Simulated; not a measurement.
# InCl (Cmcm): how far a G0W0 gap depends on its settings

Aim: test how the G0W0 gap of InCl built on the database structure prototype moves with the number of bands, the screening cutoff and the other choices.

Code: an electronic-structure code. G0W0, plane waves. Computed at 0 K without zero-point motion; spin polarisation is off.

## (1) The cell

The cell was relaxed beforehand with r2SCAN+rVV10.

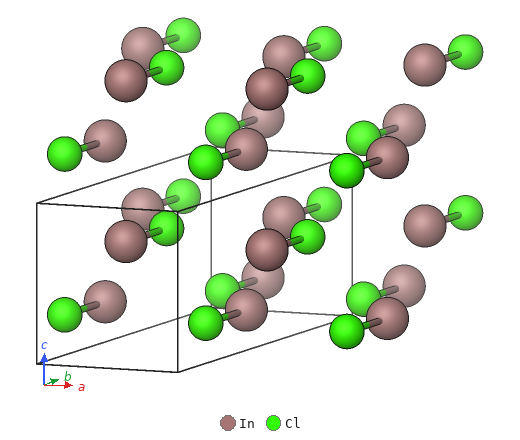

The cell seen slightly off an axis (indium brown, chlorine green). 2×1×2 conventional cells are drawn.

Coordinates:

```cif
data_structure
_symmetry_space_group_name_H-M 'Cmcm'
_symmetry_Int_Tables_number 63
_cell_length_a 4.1896
_cell_length_b 12.1172
_cell_length_c 4.4321
_cell_angle_alpha 90.000
_cell_angle_beta 90.000
_cell_angle_gamma 90.000
_cell_volume 225.00
loop_
_atom_site_label
_atom_site_type_symbol
_atom_site_symmetry_multiplicity
_atom_site_Wyckoff_symbol
_atom_site_fract_x
_atom_site_fract_y
_atom_site_fract_z
_atom_site_occupancy
In1 In 4 c 0.00000 0.60743 0.75000 1
Cl1 Cl 4 c 0.50000 0.66039 0.25000 1
```

## (2) 182 empty bands, 80 eV

Input file input.yaml:

```yaml
crystal:
  lattice:
    - [2.0948042838, -6.0585960638, 0.0]
    - [2.0948042838, 6.0585960638, 0.0]
    - [0.0, 0.0, 4.4321112727]
  atoms:
    - { symbol: In, position: [0.3925670617, 0.6074329383, 0.75] }
    - { symbol: In, position: [0.6074329383, 0.3925670617, 0.25] }
    - { symbol: Cl, position: [0.8396088759, 0.1603911241, 0.25] }
    - { symbol: Cl, position: [0.1603911241, 0.8396088759, 0.75] }
kpoints:
  mp_grid: { grid: [4, 4, 4] }
hamiltonian:
  xc: r2scan
scf:
  occupations: { method: fixed }
gw:
  n_empty_bands: 182
  ecut_chi: 80
  qp_bands: [v2, c2]
  qp_kpoints: band_edges
  screening: { model: contour_deformation }
```

Launch:

```
dft run input.yaml --threads 2 --pin off --max-ram 3686MiB --backend cpu --events-out ev --progress --plain --runs-dir out
```

Standard output:

```text
Warning: RAYON_NUM_THREADS=2 ignored (pool sized by the plan → 2); use --threads N
Engine: dft, aarch64-unknown-linux-gnu
Pseudopotentials: kind: paw
Pseudopotential: In, paw, valence charge 13, recommended cutoff 500 eV (meta_gga), In.paw
Pseudopotential: Cl, paw, valence charge 7, recommended cutoff 500 eV (meta_gga), Cl.paw
Functional definition: r2SCAN
  parameter k0 = 0.174
  parameter k1 = 0.065
  parameter a1 = 4.9479
  exchange = r2scan_x(k0 = k0, k1 = k1, a1 = a1)
  correlation = r2scan_c
Crystal: 4 atoms, lattice volume = 112.501 Å³
Basis set: ecut = 500 eV, 2853 PW (Γ), exchange–correlation on 192×192×144 points (64 copies of the dense FFT grid, shifted against one another)
Bands: 24, of which v1, the nominal top of the filled ones, is band 20 counted from 1 (19 counted from 0)
Symmetry: 8 space group operations
Space group: Cmcm (ITA 63), of the structure as read, at distance tolerance 4.8e-5 Å
k-points: 21 of 64
Non-local potential: In, projectors of the file, l = 0: 2, l = 1: 2, l = 2: 2, l = 3: 2
Non-local potential: Cl, projectors of the file, l = 0: 2, l = 1: 2, l = 2: 2
PAW form: soft (Blöchl's): semilocal exchange-correlation on the pseudo side does not see the compensation charge
PAW frozen core: In, regenerated for the run's functional (the file was generated under x = pbe(κ = 0.804, μ = 0.2195149727645171), c = pbe(β = 0.06672455060314922))
PAW frozen core: Cl, regenerated for the run's functional (the file was generated under x = pbe(κ = 0.804, μ = 0.2195149727645171), c = pbe(β = 0.06672455060314922))
PAW one-centre angular grid: In, 590 points (default); XC on 289 of its mesh's 2783 points in the sphere
PAW one-centre angular grid: Cl, 302 points (default); XC on 160 Gauss nodes
Initial density: superposition of atomic densities (neutral atoms: chi_scale 0, normalization atom), corrected by the library's trained network
Initial wavefunctions: pseudopotential atomic-orbital guess
Functional: x = r2scan, c = r2scan; τ floored in thin density (d = 2e-4 eV/Å³)
SCF iter   1: F=—  HF=-13394.547886 eV  |F-HF|=—  |Δ(HF+E_count)|=         —  Δρ=5.94e-3  dr2=2.62e-2  dr2_τ=2.38e-3  ethr=1.77e-3  ⟨swp⟩=5.0  Hψ=1951  notcnv=0  defer=38
preconditioner: auto → Resta (q_TF=auto, 2.296 Å⁻¹)  ε∞=3.6  [insulator: Δε(μ)=1.336 eV  Ē_g=13.851 eV  n_scr=26 (ndim 8)  ℏωp=22.1 eV  f_vac=0.011  ε∞_Penn≈3.6]
SCF iter   2: F=—  HF=-13394.561043 eV  |F-HF|=—  |Δ(HF+E_count)|=   1.32e-2  Δρ=2.45e-3  dr2=4.34e-3  dr2_τ=2.45e-4  ethr=6.56e-5  ⟨swp⟩=2.2  Hψ=1088  notcnv=0  defer=42
SCF iter   3: F=—  HF=-13394.561710 eV  |F-HF|=—  |Δ(HF+E_count)|=   6.67e-4  Δρ=8.07e-4  dr2=5.47e-4  dr2_τ=3.31e-5  ethr=1.09e-5  ⟨swp⟩=3.0  Hψ=924  notcnv=0  defer=42
SCF iter   4: F=—  HF=-13394.561920 eV  |F-HF|=—  |Δ(HF+E_count)|=   2.10e-4  Δρ=1.01e-4  dr2=1.30e-5  dr2_τ=2.12e-6  ethr=1.37e-6  ⟨swp⟩=2.1  Hψ=735  notcnv=0  defer=42
SCF iter   5: F=—  HF=-13394.561927 eV  |F-HF|=—  |Δ(HF+E_count)|=   7.22e-6  Δρ=4.00e-5  dr2=1.70e-6  dr2_τ=6.78e-8  ethr=3.26e-8  ⟨swp⟩=2.0  Hψ=919  notcnv=0  defer=1
SCF iter   6: F=—  HF=-13394.561928 eV  |F-HF|=—  |Δ(HF+E_count)|=   9.90e-7  Δρ=8.73e-6  dr2=1.04e-7  dr2_τ=1.71e-8  ethr=4.25e-9  ⟨swp⟩=2.0  Hψ=882  notcnv=0  defer=1
SCF iter   7: F=-13394.561928 eV  HF=-13394.561928 eV  |F-HF|=5.53e-10  |Δ(HF+E_count)|=   1.15e-8  Δρ=3.22e-6  dr2=1.31e-8  dr2_τ=9.03e-10  ethr=2.50e-10  ⟨swp⟩=5.4  Hψ=1747  notcnv=0
SCF 1 converged in 7 iterations: F = -13394.561928 eV  dr2 = 1.31e-8
NSCF: frozen V_eff on 21 k-points
G₀W₀ screening: q 1/21
G₀W₀ screening: q 2/21 (q-point 5)
G₀W₀ screening: q 3/21 (q-point 14)
G₀W₀ screening: q 4/21
G₀W₀ screening: q 5/21 (q-point 6)
G₀W₀ screening: q 6/21 (q-point 8)
G₀W₀ screening: q 7/21 (q-point 11)
G₀W₀ screening: q 8/21 (q-point 13)
G₀W₀ screening: q 9/21 (q-point 15)
G₀W₀ screening: q 10/21 (q-point 17)
G₀W₀ screening: q 11/21 (q-point 2)
G₀W₀ screening: q 12/21 (q-point 7)
G₀W₀ screening: q 13/21 (q-point 9)
G₀W₀ screening: q 14/21 (q-point 10)
G₀W₀ screening: q 15/21 (q-point 12)
G₀W₀ screening: q 16/21
G₀W₀ screening: q 17/21 (q-point 18)
G₀W₀ screening: q 18/21 (q-point 20)
G₀W₀ screening: q 19/21 (q-point 3)
G₀W₀ screening: q 20/21 (q-point 19)
G₀W₀ screening: q 21/21
G₀W₀ self-energy: k 1/6
G₀W₀ self-energy: k 2/6
G₀W₀ self-energy: k 3/6
G₀W₀ self-energy: k 4/6
G₀W₀ self-energy: k 5/6
G₀W₀ self-energy: k 6/6
NSCF: frozen V_eff on 1 k-points
NSCF: frozen V_eff on 1 k-points
SCF converged after 7 iterations
Free energy (F): -13394.561928 eV
Harris-Foulkes:  -13394.561928 eV  (|F-HF|=5.53e-10)
Internal energy: -13394.561928 eV  (E = F + TS)
E sigma→0 (E₀):  -13394.561928 eV
Fermi energy:    5.874689 eV
--- Per-component energies (eV) ---
  E_band       = -185.886477
  E_kinetic    = 799.296816
  E_local      = -2982.881882  (includes V_loc(G=0)·N_el)
  E_nonlocal   = 789.280037
  E_hartree    = 1129.946857
  E_xc         = -612.483714
  E_vxc        = -485.007474  (∫ρ·V_xc dr)
  E_paw        = -9689.060892  (= ΣΔE_a)
  E_vpaw       = -595.553485  (= ΣTr[D̂ρ^β])
  E_aug_tail   = 0.000088  (compensation charges beyond the density's cutoff)
  E_vtau       = 29.086598  (kinetic-family band-sum trace: ∫τ·v_τ [+ j·A + Jᵃ·Aᵃ] dr)
  E_ewald      = -2830.317516
  E_core_change = 1.658278  (= ΣΔE_core)
  E_smearing   = -0.000000  (= −TS)
  E_closure    = -0.000000  (closes the sum)
  Σ components = -13394.561928   (vs F -13394.561928, Δ=0.00e0)
--- Band table (eV; the first three rows and the last of 21) ---
  k-point 0: bands = ["-10.6158", "-10.3057", "-8.9457", "-8.9359", "-8.8932", "-8.8739", "-8.8605", "-8.8464", "-8.8273", "-8.8186", "-8.7417", "-8.6365", "0.5788", "1.0832", "1.4006", "1.4218", "1.8314", "2.3664", "2.4065", "4.6732", "9.4726", "10.0991", "10.3509", "10.8555"]
  k-point 1: bands = ["-10.5278", "-10.3054", "-8.9406", "-8.9312", "-8.8871", "-8.8774", "-8.8772", "-8.8360", "-8.8221", "-8.8198", "-8.7550", "-8.6720", "0.2053", "0.4416", "0.9725", "1.9754", "2.0218", "2.4564", "3.3635", "4.7782", "8.5090", "9.9527", "9.9924", "10.1349"]
  k-point 2: bands = ["-10.3709", "-10.3709", "-8.9301", "-8.9301", "-8.8940", "-8.8940", "-8.8433", "-8.8433", "-8.8243", "-8.8243", "-8.7382", "-8.7382", "-0.1378", "-0.1378", "1.6565", "1.6565", "2.3645", "2.3645", "4.4369", "4.4369", "8.3464", "8.3464", "9.9914", "9.9914"]
  k-point 20: bands = ["-10.3499", "-10.3499", "-8.9086", "-8.9086", "-8.8844", "-8.8844", "-8.8335", "-8.8335", "-8.8309", "-8.8309", "-8.7987", "-8.7987", "-0.5300", "-0.5300", "2.3387", "2.3387", "2.3975", "2.3975", "4.5092", "4.5092", "7.8942", "7.8942", "10.3425", "10.3425"]
--- G₀W₀: contour deformation, 6 samples at zero and on the imaginary axis and 1 off it, 64 q-points, 182 empty bands' worth ---
  eigenvalues of the whole cell's RPA ε∞ on this k-mesh (on a slab, of 1 + 4πα/V) = 5.0196, 6.0112, 6.3275; static W/v taken at q = 0 is 0.175156
  gw.qp_kpoints: band_edges: 6 of 21 stored k-points solved, in 1 pass; an edge of the gap read off the rows below is read off those points alone
    valence top: of the k-points left out ik 3 came nearest to being solved in a further pass, in band 20 (counted from 1, as in the quasiparticle table): it holds the edge there only if its correction is more favourable than any solved in that band by at least 0.849 eV; those differ by 0.096 eV
    conduction bottom: of the k-points left out ik 16 came nearest to being solved in a further pass, in band 21 (counted from 1, as in the quasiparticle table): it holds the edge there only if its correction is more favourable than any solved in that band by at least 0.672 eV; those differ by 0.075 eV
    ik  band        ε_KS         Σx   Σc(E_QP)       V_xc       Z   E_QP_lin       E_QP  E_QP is
     6    19      3.8009   -17.5100     2.0436   -14.9891  0.7515     3.3183     3.3235  root
     6    20      5.8042   -16.2534     0.3999   -15.3825  0.7814     5.3301     5.3333  root
     6    21      7.3779    -7.0034    -3.2677   -10.5252  0.7921     7.6330     7.6320  root
     6    22      8.2288    -6.1076    -3.5234    -9.9042  0.7887     8.5040     8.5019  root
     9    19      3.8009   -17.3989     2.0183   -14.9024  0.7518     3.3175     3.3227  root
     9    20      5.8747   -16.3397     0.3909   -15.4839  0.7817     5.4069     5.4099  root
     9    21      7.2131    -7.0075    -3.2303   -10.4782  0.7941     7.4544     7.4535  root
     9    22      8.2066    -6.0438    -3.5144    -9.8263  0.7902     8.4763     8.4748  root
    10    19      3.6353   -17.4651     2.0115   -14.9330  0.7487     3.1077     3.1147  root
    10    20      4.5432   -15.5569     0.8946   -14.1017  0.7709     3.9765     3.9827  root
    10    21      7.6940    -6.8093    -3.3569   -10.4378  0.7932     7.9668     7.9656  root
    10    22      8.8633    -6.9513    -3.5893   -10.9067  0.7801     9.2322     9.2295  root
    14    19      4.2511   -16.8835     1.4974   -14.8777  0.7619     3.7373     3.7428  root
    14    20      4.2511   -16.8835     1.4974   -14.8777  0.7619     3.7373     3.7428  root
    14    21      7.9977    -7.4629    -3.3969   -11.1641  0.7906     8.3036     8.3020  root
    14    22      7.9977    -7.4629    -3.3969   -11.1641  0.7906     8.3036     8.3020  root
    19    19      3.9560   -17.8917     2.0504   -15.4005  0.7504     3.5112     3.5152  root
    19    20      4.9919   -16.9906     0.9663   -15.5312  0.7727     4.4947     4.4988  root
    19    21      7.3784    -6.7582    -3.2179   -10.2054  0.7971     7.6084     7.6076  root
    19    22      8.4245    -7.4632    -3.5189   -11.3258  0.7882     8.7703     8.7682  root
    20    19      4.5092   -15.7200     1.2341   -14.0192  0.7689     4.0385     4.0426  root
    20    20      4.5092   -15.7200     1.2341   -14.0192  0.7689     4.0385     4.0426  root
    20    21      7.8942    -8.9729    -3.2653   -12.5091  0.7886     8.1662     8.1650  root
    20    22      7.8942    -8.9729    -3.2653   -12.5091  0.7886     8.1662     8.1650  root
```

Run time: 5.3 min. Hardware: 2 threads of Arm Neoverse N1, shared host; peak memory 0.9 GiB.

With 182 empty bands and 80 eV for the screening, the 4×4×4 mesh shows 1.34 eV for r2SCAN and 2.04 eV for the quasiparticles (+0.70 eV). The renormalisation factors Z of the two edge bands lie between 0.76 and 0.80.

## (3) 423 empty bands, 140 eV

input.yaml, as its differences from that of step 2:

```diff
@@ -17,4 +17,4 @@
 gw:
-  n_empty_bands: 182
-  ecut_chi: 80
+  n_empty_bands: 423
+  ecut_chi: 140
   qp_bands: [v2, c2]
```

Launch:

```
dft run input.yaml --threads 2 --pin off --max-ram 3686MiB --backend cpu --events-out ev --progress --plain --runs-dir out
```

Standard output:

```text
Warning: RAYON_NUM_THREADS=2 ignored (pool sized by the plan → 2); use --threads N
Engine: dft, aarch64-unknown-linux-gnu
Pseudopotentials: kind: paw
Pseudopotential: In, paw, valence charge 13, recommended cutoff 500 eV (meta_gga), In.paw
Pseudopotential: Cl, paw, valence charge 7, recommended cutoff 500 eV (meta_gga), Cl.paw
Functional definition: r2SCAN
  parameter k0 = 0.174
  parameter k1 = 0.065
  parameter a1 = 4.9479
  exchange = r2scan_x(k0 = k0, k1 = k1, a1 = a1)
  correlation = r2scan_c
Crystal: 4 atoms, lattice volume = 112.501 Å³
Basis set: ecut = 500 eV, 2853 PW (Γ), exchange–correlation on 192×192×144 points (64 copies of the dense FFT grid, shifted against one another)
Bands: 24, of which v1, the nominal top of the filled ones, is band 20 counted from 1 (19 counted from 0)
Symmetry: 8 space group operations
Space group: Cmcm (ITA 63), of the structure as read, at distance tolerance 4.8e-5 Å
k-points: 21 of 64
Non-local potential: In, projectors of the file, l = 0: 2, l = 1: 2, l = 2: 2, l = 3: 2
Non-local potential: Cl, projectors of the file, l = 0: 2, l = 1: 2, l = 2: 2
PAW form: soft (Blöchl's): semilocal exchange-correlation on the pseudo side does not see the compensation charge
PAW frozen core: In, regenerated for the run's functional (the file was generated under x = pbe(κ = 0.804, μ = 0.2195149727645171), c = pbe(β = 0.06672455060314922))
PAW frozen core: Cl, regenerated for the run's functional (the file was generated under x = pbe(κ = 0.804, μ = 0.2195149727645171), c = pbe(β = 0.06672455060314922))
PAW one-centre angular grid: In, 590 points (default); XC on 289 of its mesh's 2783 points in the sphere
PAW one-centre angular grid: Cl, 302 points (default); XC on 160 Gauss nodes
Initial density: superposition of atomic densities (neutral atoms: chi_scale 0, normalization atom), corrected by the library's trained network
Initial wavefunctions: pseudopotential atomic-orbital guess
Functional: x = r2scan, c = r2scan; τ floored in thin density (d = 2e-4 eV/Å³)
SCF iter   1: F=—  HF=-13394.547886 eV  |F-HF|=—  |Δ(HF+E_count)|=         —  Δρ=5.94e-3  dr2=2.62e-2  dr2_τ=2.38e-3  ethr=1.77e-3  ⟨swp⟩=5.0  Hψ=1951  notcnv=0  defer=38
preconditioner: auto → Resta (q_TF=auto, 2.296 Å⁻¹)  ε∞=3.6  [insulator: Δε(μ)=1.336 eV  Ē_g=13.851 eV  n_scr=26 (ndim 8)  ℏωp=22.1 eV  f_vac=0.011  ε∞_Penn≈3.6]
SCF iter   2: F=—  HF=-13394.561043 eV  |F-HF|=—  |Δ(HF+E_count)|=   1.32e-2  Δρ=2.45e-3  dr2=4.34e-3  dr2_τ=2.45e-4  ethr=6.56e-5  ⟨swp⟩=2.2  Hψ=1088  notcnv=0  defer=42
SCF iter   3: F=—  HF=-13394.561710 eV  |F-HF|=—  |Δ(HF+E_count)|=   6.67e-4  Δρ=8.07e-4  dr2=5.47e-4  dr2_τ=3.31e-5  ethr=1.09e-5  ⟨swp⟩=3.0  Hψ=924  notcnv=0  defer=42
SCF iter   4: F=—  HF=-13394.561920 eV  |F-HF|=—  |Δ(HF+E_count)|=   2.10e-4  Δρ=1.01e-4  dr2=1.30e-5  dr2_τ=2.12e-6  ethr=1.37e-6  ⟨swp⟩=2.1  Hψ=735  notcnv=0  defer=42
SCF iter   5: F=—  HF=-13394.561927 eV  |F-HF|=—  |Δ(HF+E_count)|=   7.22e-6  Δρ=4.00e-5  dr2=1.70e-6  dr2_τ=6.78e-8  ethr=3.26e-8  ⟨swp⟩=2.0  Hψ=919  notcnv=0  defer=1
SCF iter   6: F=—  HF=-13394.561928 eV  |F-HF|=—  |Δ(HF+E_count)|=   9.90e-7  Δρ=8.73e-6  dr2=1.04e-7  dr2_τ=1.71e-8  ethr=4.25e-9  ⟨swp⟩=2.0  Hψ=882  notcnv=0  defer=1
SCF iter   7: F=-13394.561928 eV  HF=-13394.561928 eV  |F-HF|=5.53e-10  |Δ(HF+E_count)|=   1.15e-8  Δρ=3.22e-6  dr2=1.31e-8  dr2_τ=9.03e-10  ethr=2.50e-10  ⟨swp⟩=5.4  Hψ=1747  notcnv=0
SCF 1 converged in 7 iterations: F = -13394.561928 eV  dr2 = 1.31e-8
NSCF: frozen V_eff on 21 k-points
G₀W₀ screening: q 1/21
G₀W₀ screening: q 2/21 (q-point 5)
G₀W₀ screening: q 3/21 (q-point 14)
G₀W₀ screening: q 4/21
G₀W₀ screening: q 5/21 (q-point 6)
G₀W₀ screening: q 6/21 (q-point 8)
G₀W₀ screening: q 7/21 (q-point 11)
G₀W₀ screening: q 8/21 (q-point 13)
G₀W₀ screening: q 9/21 (q-point 15)
G₀W₀ screening: q 10/21 (q-point 17)
G₀W₀ screening: q 11/21 (q-point 2)
G₀W₀ screening: q 12/21 (q-point 7)
G₀W₀ screening: q 13/21 (q-point 9)
G₀W₀ screening: q 14/21 (q-point 10)
G₀W₀ screening: q 15/21 (q-point 12)
G₀W₀ screening: q 16/21
G₀W₀ screening: q 17/21 (q-point 18)
G₀W₀ screening: q 18/21 (q-point 20)
G₀W₀ screening: q 19/21 (q-point 3)
G₀W₀ screening: q 20/21 (q-point 19)
G₀W₀ screening: q 21/21
G₀W₀ self-energy: k 1/6
G₀W₀ self-energy: k 2/6
G₀W₀ self-energy: k 3/6
G₀W₀ self-energy: k 4/6
G₀W₀ self-energy: k 5/6
G₀W₀ self-energy: k 6/6
NSCF: frozen V_eff on 1 k-points
NSCF: frozen V_eff on 1 k-points
SCF converged after 7 iterations
Free energy (F): -13394.561928 eV
Harris-Foulkes:  -13394.561928 eV  (|F-HF|=5.53e-10)
Internal energy: -13394.561928 eV  (E = F + TS)
E sigma→0 (E₀):  -13394.561928 eV
Fermi energy:    5.874689 eV
--- Per-component energies (eV) ---
  E_band       = -185.886477
  E_kinetic    = 799.296816
  E_local      = -2982.881882  (includes V_loc(G=0)·N_el)
  E_nonlocal   = 789.280037
  E_hartree    = 1129.946857
  E_xc         = -612.483714
  E_vxc        = -485.007474  (∫ρ·V_xc dr)
  E_paw        = -9689.060892  (= ΣΔE_a)
  E_vpaw       = -595.553485  (= ΣTr[D̂ρ^β])
  E_aug_tail   = 0.000088  (compensation charges beyond the density's cutoff)
  E_vtau       = 29.086598  (kinetic-family band-sum trace: ∫τ·v_τ [+ j·A + Jᵃ·Aᵃ] dr)
  E_ewald      = -2830.317516
  E_core_change = 1.658278  (= ΣΔE_core)
  E_smearing   = -0.000000  (= −TS)
  E_closure    = -0.000000  (closes the sum)
  Σ components = -13394.561928   (vs F -13394.561928, Δ=0.00e0)
--- Band table (eV; the first three rows and the last of 21) ---
  k-point 0: bands = ["-10.6158", "-10.3057", "-8.9457", "-8.9359", "-8.8932", "-8.8739", "-8.8605", "-8.8464", "-8.8273", "-8.8186", "-8.7417", "-8.6365", "0.5788", "1.0832", "1.4006", "1.4218", "1.8314", "2.3664", "2.4065", "4.6732", "9.4726", "10.0991", "10.3509", "10.8555"]
  k-point 1: bands = ["-10.5278", "-10.3054", "-8.9406", "-8.9312", "-8.8871", "-8.8774", "-8.8772", "-8.8360", "-8.8221", "-8.8198", "-8.7550", "-8.6720", "0.2053", "0.4416", "0.9725", "1.9754", "2.0218", "2.4564", "3.3635", "4.7782", "8.5090", "9.9527", "9.9924", "10.1349"]
  k-point 2: bands = ["-10.3709", "-10.3709", "-8.9301", "-8.9301", "-8.8940", "-8.8940", "-8.8433", "-8.8433", "-8.8243", "-8.8243", "-8.7382", "-8.7382", "-0.1378", "-0.1378", "1.6565", "1.6565", "2.3645", "2.3645", "4.4369", "4.4369", "8.3464", "8.3464", "9.9914", "9.9914"]
  k-point 20: bands = ["-10.3499", "-10.3499", "-8.9086", "-8.9086", "-8.8844", "-8.8844", "-8.8335", "-8.8335", "-8.8309", "-8.8309", "-8.7987", "-8.7987", "-0.5300", "-0.5300", "2.3387", "2.3387", "2.3975", "2.3975", "4.5092", "4.5092", "7.8942", "7.8942", "10.3425", "10.3425"]
--- G₀W₀: contour deformation, 7 samples at zero and on the imaginary axis and 1 off it, 64 q-points, 423 empty bands' worth ---
  eigenvalues of the whole cell's RPA ε∞ on this k-mesh (on a slab, of 1 + 4πα/V) = 5.0088, 5.9925, 6.3130; static W/v taken at q = 0 is 0.175579
  bands read: the sum over 443 bands ends inside a degenerate multiplet in 7 slots, whose members it reads at an even weight; the widest, k=2: bands 443 to 444 (counted from 1) at 1/2 each
  gw.qp_kpoints: band_edges: 6 of 21 stored k-points solved, in 1 pass; an edge of the gap read off the rows below is read off those points alone
    valence top: of the k-points left out ik 3 came nearest to being solved in a further pass, in band 20 (counted from 1, as in the quasiparticle table): it holds the edge there only if its correction is more favourable than any solved in that band by at least 0.789 eV; those differ by 0.109 eV
    conduction bottom: of the k-points left out ik 16 came nearest to being solved in a further pass, in band 21 (counted from 1, as in the quasiparticle table): it holds the edge there only if its correction is more favourable than any solved in that band by at least 0.657 eV; those differ by 0.070 eV
    ik  band        ε_KS         Σx   Σc(E_QP)       V_xc       Z   E_QP_lin       E_QP  E_QP is
     6    19      3.8009   -17.5100     1.8271   -14.9891  0.7492     3.0950     3.1071  root
     6    20      5.8042   -16.2534     0.1300   -15.3825  0.7793     5.0549     5.0634  root
     6    21      7.3779    -7.0034    -3.4064   -10.5252  0.7911     7.4935     7.4933  root
     6    22      8.2288    -6.1076    -3.6497    -9.9042  0.7881     8.3761     8.3756  root
     9    19      3.8009   -17.3989     1.8033   -14.9024  0.7496     3.0958     3.1078  root
     9    20      5.8747   -16.3397     0.1170   -15.4839  0.7796     5.1277     5.1360  root
     9    21      7.2131    -7.0075    -3.3677   -10.4782  0.7932     7.3164     7.3162  root
     9    22      8.2066    -6.0438    -3.6395    -9.8263  0.7897     8.3501     8.3497  root
    10    19      3.6353   -17.4651     1.7936   -14.9330  0.7465     2.8832     2.8968  root
    10    20      4.5432   -15.5569     0.6684   -14.1017  0.7692     3.7433     3.7565  root
    10    21      7.6940    -6.8093    -3.4945   -10.4378  0.7924     7.8283     7.8279  root
    10    22      8.8633    -6.9513    -3.7400   -10.9067  0.7792     9.0797     9.0789  root
    14    19      4.2511   -16.8835     1.2686   -14.8777  0.7597     3.5017     3.5141  root
    14    20      4.2511   -16.8835     1.2686   -14.8777  0.7597     3.5017     3.5141  root
    14    21      7.9977    -7.4629    -3.5538   -11.1641  0.7897     8.1454     8.1451  root
    14    22      7.9977    -7.4629    -3.5538   -11.1641  0.7897     8.1454     8.1451  root
    19    19      3.9560   -17.8917     1.8238   -15.4005  0.7480     3.2797     3.2886  root
    19    20      4.9919   -16.9906     0.7093   -15.5312  0.7704     4.2317     4.2418  root
    19    21      7.3784    -6.7582    -3.3466   -10.2054  0.7965     7.4791     7.4789  root
    19    22      8.4245    -7.4632    -3.6870   -11.3258  0.7873     8.6006     8.6001  root
    20    19      4.5092   -15.7200     1.0228   -14.0192  0.7670     3.8222     3.8312  root
    20    20      4.5092   -15.7200     1.0228   -14.0192  0.7670     3.8222     3.8312  root
    20    21      7.8942    -8.9729    -3.4587   -12.5091  0.7871     7.9717     7.9716  root
    20    22      7.8942    -8.9729    -3.4587   -12.5091  0.7871     7.9717     7.9716  root
```

It took 22 min on 2 threads of Arm Neoverse N1, shared host; peak memory 1.6 GiB.

With 423 empty bands and 140 eV for the screening, the 4×4×4 mesh shows 1.34 eV for r2SCAN and 2.18 eV for the quasiparticles (+0.84 eV). The renormalisation factors Z of the two edge bands lie between 0.76 and 0.80.

[end of part 1 of 2]
